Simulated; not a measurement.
# CHNa (triplet): wave-function methods side by side at scale of all distances = 2.406, cc-pVDZ

How much of the correlation energy of CHNa (triplet) does each wave-function method recover here?

The runs use an electronic-structure code, Gaussian basis; cc-pVDZ, core rule «outside noble gas», up to 6 orbitals frozen.

To be run: UHF; CCSD(T) on ROHF; CCSD(T) on UHF; BCCD(T) on ROHF; CISD as a restricted active space (open shells left free, so some higher excitations enter); CCSDT(Q) on ROHF; CCSDT(Q) on UHF; CASSCF and MRCISD+Q, 4 electrons in 4 orbitals; CASSCF and NEVPT2, 4 electrons in 4 orbitals; Full CI.

29 further runs of the same task are left out: 16 for a known fault of the program, 10 that didn't finish, 3 set aside as unsound or not needed. Runs told in other sessions of the task aren't counted.

**1. What is computed**

The geometry derives from a PBE0/def2-TZVP stationary point (not a proven minimum). All distances are scaled together.

3 atoms, charge 0, spin multiplicity 3.

Atoms are counted from 1 here; the program's logs count them from 0.

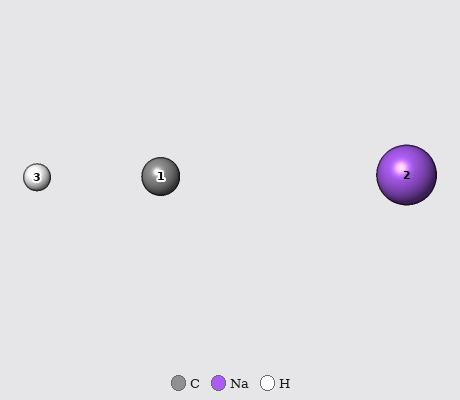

The geometry (carbon grey, sodium purple, hydrogen white); atoms are numbered from 1 in the order of the file.

In the tables R marks a restricted open-shell determinant and U an unrestricted one; 'pair' is the active space of 4 electrons in 4 orbitals; energies count from the table's Hartree-Fock row.

**2. UHF**

File in.yaml:

```yaml
crystal:
  periodic: [false, false, false]
  atoms:
    - {symbol: C, position_ang: [0.000000, 0.000000, 0.872745]}
    - {symbol: Na, position_ang: [0.000000, 0.000000, -4.396924]}
    - {symbol: H, position_ang: [0.000000, 0.000000, 3.524179]}
basis:
  gaussian: {orbitals: cc-pVDZ}
magnetization: {spin_polarized: true, initial_magnetization: 2}
hamiltonian: {xc: hf}
output: {orbitals: {seedname: orbitals}}
```

The run is started by

```console
$ dft run in.yaml --threads 1 --pin off --events-out ev --progress --plain --max-ram 2393MiB
```

Log:

```text
Functional definition: HF
  name "HF"
  cite "Fock, Z. Phys. 61, 126 (1930) doi:10.1007/BF01340294"
  parent pbe
  exchange = exact_x
  correlation = 0
344 factors; integrals over basis functions are off by at most 6.5e-4 eV
mean field evaluation 1: about -5439.5512 eV, gradient 7.5e0 eV
mean field evaluation 2: about -5439.5520 eV, gradient 7.5e0 eV
mean field evaluation 4: about -5439.8375 eV, gradient 5.0e0 eV
mean field evaluation 8: about -5440.4774 eV, gradient 8.3e-1 eV
mean field evaluation 16: about -5443.3110 eV, gradient 5.0e-2 eV
mean field evaluation 32: about -5443.3426 eV, gradient 1.1e-1 eV
mean field evaluation 64: about -5443.1160 eV, gradient 3.2e0 eV
mean field evaluation 96: about -5443.2973 eV, gradient 1.4e0 eV
mean field evaluation 128: about -5442.7262 eV, gradient 1.4e-1 eV
mean field evaluation 160: about -5443.3102 eV, gradient 5.6e-2 eV
mean field evaluation 192: about -5440.4851 eV, gradient 3.1e0 eV
mean field evaluation 224: about -5440.4804 eV, gradient 9.5e-1 eV
mean field evaluation 256: about -5443.3449 eV, gradient 1.8e-2 eV
mean field -5443.34597741 eV, -200.0392750375 hartree, gradient 1.2e-6 eV, S^2 2.967719; 11 other end points of the search recorded, 0 dependent functions left out
reference -5443.34597741 eV, -200.0392750375 hartree; 10, 8 occupied and 27, 29 virtual orbitals, 344 factors
Total energy: -5443.34597741 eV, -200.0392750375 hartree
```

Run time: 0.87 s. Hardware: 1 thread of Arm Neoverse V2, shared host.

From the report: ⟨S²⟩ of the determinant 2.968 (pure triplet: 2.00). The determinant of HF (⟨S²⟩ 2.97) is far from a pure spin state, so its energy mixes those of several spin states; that is harmless only where they are near-degenerate.

**3. CCSD(T) on ROHF**

in.yaml: that of step 2 with these lines changed.

```diff
@@ -8,4 +8,4 @@
   gaussian: {orbitals: cc-pVDZ}
-magnetization: {spin_polarized: true, initial_magnetization: 2}
-hamiltonian: {xc: hf}
-output: {orbitals: {seedname: orbitals}}
+magnetization: {spin_polarized: false, initial_magnetization: 2}
+correlation: {method: ccsd_t, electrons: outside_noble_gas}
+output: {forces: true}
```

The command is unchanged.

Log (excerpt; [...] marks lines left out):

```text
Functional definition: HF
  name "HF"
  cite "Fock, Z. Phys. 61, 126 (1930) doi:10.1007/BF01340294"
  parent pbe
[...]
344 factors; integrals over basis functions are off by at most 6.5e-4 eV
[...]
mean field -5440.86057071 eV, -199.9479380259 hartree, gradient 1.8e-6 eV, S^2 2.000000; 29 other end points of the search recorded, 0 dependent functions left out
[...]
determinant -5440.86057071 eV, -199.9479380259 hartree, with singles and doubles -5443.61863887 eV, -200.0492951611 hartree
determinant -5440.79563222 eV, -199.9455515802 hartree, with singles and doubles -5443.58004462 eV, -200.0478768489 hartree
determinant -5440.32713182 eV, -199.9283345082 hartree, with singles and doubles -5444.45056393 eV, -200.0798678431 hartree
determinant -5440.14970741 eV, -199.9218142815 hartree, with singles and doubles -5444.13037470 eV, -200.0681011062 hartree
[...]
6 core orbitals not correlated: weight in the atoms' cores, before any rotation towards them, 1.000 or more for the frozen orbitals, at most 0.000 for the correlated occupied ones
reference -5440.05250005 eV, -199.9182419769 hartree; 4, 2 occupied and 27, 29 virtual orbitals, 344 factors
second order -3.10552881 eV of doubles, -0.07728039 eV of singles
cycle   1  -3.51517905 eV  change   -9.4e-1 eV  update   1.4e-1
[...]
cycle  38  -5.23910857 eV  change    4.8e-7 eV  update   2.6e-7
perturbative correction -0.18226520 eV, -0.0066981227 hartree
WARN: these amplitudes may be one of several solutions (largest doubles amplitude 0.32, level shift 3.86 eV)
[...]
Total energy: -5445.47387383 eV, -200.1174737883 hartree
Atom 0 at     0.000000     0.000000     0.872745 Å, force     0.000000     0.000000     0.447094 eV/Å
Atom 1 at     0.000000     0.000000    -4.396924 Å, force    -0.000000     0.000000     0.003234 eV/Å
Atom 2 at     0.000000     0.000000     3.524179 Å, force    -0.000000    -0.000000    -0.450328 eV/Å
Dipole moment:     0.000000    -0.000000    -0.022860 e Å
```

Wall time 7.5 s (1 thread of Arm Neoverse V2, shared host).

From the report: correlation -5.4214 eV; T1 0.225; largest double amplitude 0.32. The report flags that the cluster equations may have other roots.

**4. CCSD(T) on UHF**

in.yaml: that of step 3 with these lines changed.

```diff
@@ -8,3 +8,3 @@
   gaussian: {orbitals: cc-pVDZ}
-magnetization: {spin_polarized: false, initial_magnetization: 2}
+magnetization: {spin_polarized: true, initial_magnetization: 2}
 correlation: {method: ccsd_t, electrons: outside_noble_gas}
```

The command is unchanged.

Log (excerpt; [...] marks lines left out):

```text
Functional definition: HF
  name "HF"
  cite "Fock, Z. Phys. 61, 126 (1930) doi:10.1007/BF01340294"
  parent pbe
[...]
344 factors; integrals over basis functions are off by at most 6.5e-4 eV
[...]
mean field -5443.34597741 eV, -200.0392750375 hartree, gradient 9.9e-7 eV, S^2 2.967719; 35 other end points of the search recorded, 0 dependent functions left out
determinant -5443.34597741 eV, -200.0392750375 hartree, with singles and doubles -5445.36793969 eV, -200.1135807807 hartree
determinant -5443.34355303 eV, -200.0391859430 hartree, with singles and doubles -5445.34811689 eV, -200.1128523061 hartree
determinant -5443.31044103 eV, -200.0379690995 hartree, with singles and doubles -5445.31250414 eV, -200.1115435619 hartree
determinant -5443.19969165 eV, -200.0338991349 hartree, with singles and doubles -5445.19478696 eV, -200.1072175352 hartree
[...]
6 core orbitals not correlated: weight in the atoms' cores, before any rotation towards them, 1.000 or more for the frozen orbitals, at most 0.000 for the correlated occupied ones
reference -5443.34597741 eV, -200.0392750375 hartree; 4, 2 occupied and 27, 29 virtual orbitals, 344 factors
second order -1.43809745 eV of doubles, -0.00000000 eV of singles
cycle   1  -2.04597911 eV  change    1.3e-7 eV  update   6.4e-6
[...]
cycle  24  -2.04596032 eV  change    5.4e-9 eV  update   1.9e-8
perturbative correction -0.03755351 eV, -0.0013800660 hartree
[...]
Total energy: -5445.42949125 eV, -200.1158427587 hartree
Atom 0 at     0.000000     0.000000     0.872745 Å, force    -0.000000    -0.000000     0.306745 eV/Å
Atom 1 at     0.000000     0.000000    -4.396924 Å, force    -0.000000     0.000000    -0.000652 eV/Å
Atom 2 at     0.000000     0.000000     3.524179 Å, force     0.000000     0.000000    -0.306092 eV/Å
Dipole moment:     0.000000    -0.000000     0.011594 e Å
```

Run time: 8 s. Hardware: 1 thread of Arm Neoverse V2, shared host.

From the report: ⟨S²⟩ of the determinant 2.968 (pure triplet: 2.00); correlation -2.0835 eV; T1 0.017; largest double amplitude 0.11. The determinant of CCSD(T) (⟨S²⟩ 2.97) is far from a pure spin state, so its energy mixes those of several spin states; high orders of coupled cluster remove much of that, low ones don't.

**5. BCCD(T) on ROHF**

in.yaml: that of step 4 with these lines changed.

```diff
@@ -8,4 +8,3 @@
   gaussian: {orbitals: cc-pVDZ}
-magnetization: {spin_polarized: true, initial_magnetization: 2}
-correlation: {method: ccsd_t, electrons: outside_noble_gas}
-output: {forces: true}
+magnetization: {spin_polarized: false, initial_magnetization: 2}
+correlation: {method: bccd_t, electrons: outside_noble_gas}
```

Same command.

Log (excerpt; [...] marks lines left out):

```text
Functional definition: HF
  name "HF"
  cite "Fock, Z. Phys. 61, 126 (1930) doi:10.1007/BF01340294"
  parent pbe
[...]
344 factors; integrals over basis functions are off by at most 6.5e-4 eV
[...]
mean field -5440.86057071 eV, -199.9479380259 hartree, gradient 1.8e-6 eV, S^2 2.000000; 29 other end points of the search recorded, 0 dependent functions left out
[...]
determinant -5440.86057071 eV, -199.9479380259 hartree, with singles and doubles -5443.61863887 eV, -200.0492951611 hartree
determinant -5440.79563222 eV, -199.9455515802 hartree, with singles and doubles -5443.58004462 eV, -200.0478768489 hartree
determinant -5440.32713182 eV, -199.9283345082 hartree, with singles and doubles -5444.45056393 eV, -200.0798678431 hartree
determinant -5440.14970741 eV, -199.9218142815 hartree, with singles and doubles -5444.13037470 eV, -200.0681011062 hartree
[...]
determinant -5439.38637402 eV, -199.8937622968 hartree, with singles and doubles -5445.08381443 eV, -200.1031393698 hartree
determinant -5439.38637402 eV, -199.8937622968 hartree, with singles and doubles -5445.29137262 eV, -200.1107669926 hartree
unrestricted determinant -5443.34597741 eV, -200.0392750375 hartree, S^2 2.9677
6 core orbitals not correlated: weight in the atoms' cores, before any rotation towards them, 1.000 or more for the frozen orbitals, at most 0.000 for the correlated occupied ones
reference -5440.05250005 eV, -199.9182419769 hartree; 4, 2 occupied and 27, 29 virtual orbitals, 344 factors
second order -3.10552881 eV of doubles, -0.07728039 eV of singles
cycle   1  -5.42956570 eV  change   -1.9e-1 eV  update   9.6e-2
[...]
cycle  29  -5.33683984 eV  change    1.3e-6 eV  update   3.7e-6
perturbative correction -0.03946865 eV, -0.0014504462 hartree
WARN: these amplitudes may be one of several solutions (largest doubles amplitude 0.11, level shift 3.86 eV)
Total energy: -5445.42880855 eV, -200.1158176699 hartree
```

Wall time 7 s (1 thread of Arm Neoverse V2, shared host).

From the report: correlation -5.3763 eV; largest double amplitude 0.11. The report flags that the cluster equations may have other roots.

**6. CISD as a restricted active space (open shells left free, so some higher excitations enter)**

in.yaml: that of step 5 with these lines changed.

```diff
@@ -9,2 +9,2 @@
 magnetization: {spin_polarized: false, initial_magnetization: 2}
-correlation: {method: bccd_t, electrons: outside_noble_gas}
+correlation: {active_space: {ras: {orbitals: [2, 2, 27], electrons: 6, max_holes: 2, max_particles: 2}, fixed_orbitals: true}}
```

Launched as before.

Log (excerpt; [...] marks lines left out):

```text
Functional definition: HF
  name "HF"
  cite "Fock, Z. Phys. 61, 126 (1930) doi:10.1007/BF01340294"
  parent pbe
[...]
344 factors; integrals over basis functions are off by at most 6.5e-4 eV
[...]
mean field -5440.86057071 eV, -199.9479380259 hartree, gradient 1.8e-6 eV, S^2 2.000000; 18 other end points of the search recorded, 0 dependent functions left out
reference -5440.86057071 eV, -199.9479380259 hartree; 10, 8 occupied and 27, 29 virtual orbitals, 344 factors
state -5444.36752200 eV, -200.0768161087 hartree
Total energy: -5444.36752200 eV, -200.0768161087 hartree
```

Wall time 1.5 s (1 thread of Arm Neoverse V2, shared host).

From the report: 8,236 determinants.

**7. CCSDT(Q) on ROHF**

in.yaml: that of step 6 with these lines changed.

```diff
@@ -9,2 +9,2 @@
 magnetization: {spin_polarized: false, initial_magnetization: 2}
-correlation: {active_space: {ras: {orbitals: [2, 2, 27], electrons: 6, max_holes: 2, max_particles: 2}, fixed_orbitals: true}}
+correlation: {method: ccsdt_q, electrons: outside_noble_gas}
```

The command is unchanged.

Log (excerpt; [...] marks lines left out):

```text
Functional definition: HF
  name "HF"
  cite "Fock, Z. Phys. 61, 126 (1930) doi:10.1007/BF01340294"
  parent pbe
[...]
631 factors; integrals over basis functions are off by at most 1.3e-7 eV
[...]
mean field -5440.86060524 eV, -199.9479392949 hartree, gradient 1.9e-6 eV, S^2 2.000000; 29 other end points of the search recorded, 0 dependent functions left out
[...]
determinant -5440.86060524 eV, -199.9479392949 hartree, with singles and doubles -5443.61869687 eV, -200.0492972929 hartree
determinant -5440.79569738 eV, -199.9455539748 hartree, with singles and doubles -5443.58012263 eV, -200.0478797156 hartree
determinant -5440.32713758 eV, -199.9283347200 hartree, with singles and doubles -5444.45060036 eV, -200.0798691822 hartree
determinant -5440.14971455 eV, -199.9218145438 hartree, with singles and doubles -5444.13041797 eV, -200.0681026964 hartree
[...]
determinant -5439.38638231 eV, -199.8937626014 hartree, with singles and doubles -5445.08383842 eV, -200.1031402515 hartree
determinant -5439.38638231 eV, -199.8937626014 hartree, with singles and doubles -5445.29142779 eV, -200.1107690201 hartree
unrestricted determinant -5443.34601702 eV, -200.0392764929 hartree, S^2 2.9677
6 core orbitals not correlated: weight in the atoms' cores, before any rotation towards them, 1.000 or more for the frozen orbitals, at most 0.000 for the correlated occupied ones
reference -5440.05249787 eV, -199.9182418967 hartree; 4, 2 occupied and 27, 29 virtual orbitals, 631 factors
second order -3.10559150 eV of doubles, -0.07728119 eV of singles
cycle   1  -5.23915534 eV  change    2.0e-6 eV  update   4.0e-2
[...]
cycle  48  -5.44663020 eV  change    8.3e-8 eV  update   2.6e-7
perturbative correction -0.00792300 eV, -0.0002911648 hartree
WARN: these amplitudes may be one of several solutions (largest doubles amplitude 0.56, level shift 3.86 eV)
Total energy: -5445.50705107 eV, -200.1186930296 hartree
```

Run time: 21 s. Hardware: 1 thread of Arm Neoverse V2, shared host.

From the report: correlation -5.4546 eV; T1 0.106; largest double amplitude 0.56. The report flags that the cluster equations may have other roots.

**8. CCSDT(Q) on UHF**

in.yaml: that of step 7 with these lines changed.

```diff
@@ -8,3 +8,3 @@
   gaussian: {orbitals: cc-pVDZ}
-magnetization: {spin_polarized: false, initial_magnetization: 2}
+magnetization: {spin_polarized: true, initial_magnetization: 2}
 correlation: {method: ccsdt_q, electrons: outside_noble_gas}
```

Same command.

Log (excerpt; [...] marks lines left out):

```text
Functional definition: HF
  name "HF"
  cite "Fock, Z. Phys. 61, 126 (1930) doi:10.1007/BF01340294"
  parent pbe
[...]
631 factors; integrals over basis functions are off by at most 1.3e-7 eV
[...]
mean field -5443.34601702 eV, -200.0392764929 hartree, gradient 1.0e-6 eV, S^2 2.967720; 35 other end points of the search recorded, 0 dependent functions left out
determinant -5443.34601702 eV, -200.0392764929 hartree, with singles and doubles -5445.36798291 eV, -200.1135823688 hartree
determinant -5443.34358696 eV, -200.0391871899 hartree, with singles and doubles -5445.34815902 eV, -200.1128538544 hartree
determinant -5443.31047984 eV, -200.0379705258 hartree, with singles and doubles -5445.31255150 eV, -200.1115453023 hartree
determinant -5443.19974965 eV, -200.0339012664 hartree, with singles and doubles -5445.19485144 eV, -200.1072199047 hartree
[...]
determinant -5442.72676514 eV, -200.0165194064 hartree, with singles and doubles -5444.98676291 eV, -200.0995727923 hartree
determinant -5442.66802985 eV, -200.0143609241 hartree, with singles and doubles -5444.88611178 eV, -200.0958739314 hartree
determinant -5440.15194770 eV, -199.9218966105 hartree, with singles and doubles -5445.04304760 eV, -200.1016412167 hartree
6 core orbitals not correlated: weight in the atoms' cores, before any rotation towards them, 1.000 or more for the frozen orbitals, at most 0.000 for the correlated occupied ones
reference -5443.34601702 eV, -200.0392764929 hartree; 4, 2 occupied and 27, 29 virtual orbitals, 631 factors
second order -1.43810439 eV of doubles, -0.00000000 eV of singles
cycle   1  -1.82413961 eV  change   -3.9e-1 eV  update   4.9e-2
[...]
cycle  14  -2.15510897 eV  change    1.4e-7 eV  update   2.4e-7
perturbative correction -0.00590851 eV, -0.0002171336 hartree
Total energy: -5445.50703449 eV, -200.1186924204 hartree
```

Run time: 22 s. Hardware: 1 thread of Arm Neoverse V2, shared host.

From the report: ⟨S²⟩ of the determinant 2.968 (pure triplet: 2.00); correlation -2.1610 eV; T1 0.051; largest double amplitude 0.33. The determinant of CCSDT(Q) (⟨S²⟩ 2.97) is far from a pure spin state, so its energy mixes those of several spin states; high orders of coupled cluster remove much of that, low ones don't.

(Continued in part 2 of 2.)
